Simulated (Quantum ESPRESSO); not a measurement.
# Does CaCo₂P₂ want to be a ferromagnet?

CaCo₂P₂ in the tetragonal space group I4/mmm, a = 3.846 Å and c = 9.520 Å. The total spin moment was held at a series of values (the cell holds 5 atoms), calculated in Quantum ESPRESSO with the LDA functional (a plane-wave cutoff of 544 eV and 10 × 10 × 10 k-points). The second plot shows the slope dE/dM, which is the magnetic field needed to hold each moment. Energies count from the state without a moment.

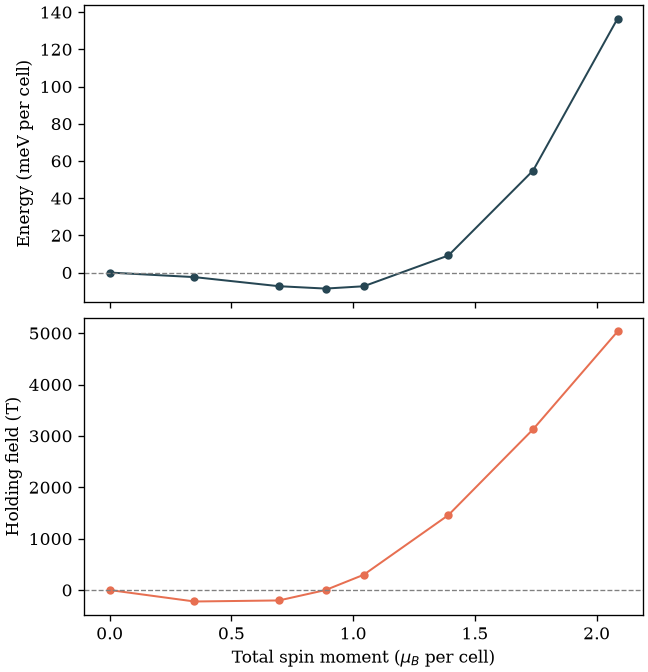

The curve falls from the start: without spin the crystal is unstable towards a moment, as by Stoner's criterion. A run with a free moment settles at 0.89 μB per cell, where the slope vanishes. The lowest point of the curve is 8.61 meV below the state without spin. Holding 2.09 μB would take about 5000 T, far more than any laboratory magnet gives. Only uniform moments are compared here; antiferromagnetic orders would need separate runs. The cell is a computed one from the Materials Project, not a measured one.

Measured cost of this study's runs, whether or not they are used above (Quantum ESPRESSO's pw.x, SCF, LDA, spin-polarised, CaCo2P2, 5 atoms, k-mesh 10×10×10, cutoff 544.2 eV): 8 runs, 2.3 to 3.1 min each, on 4 MPI ranks of AMD EPYC 7R13 (Zen 3), shared host.

[This study's Quantum ESPRESSO runs used version 7.5.]
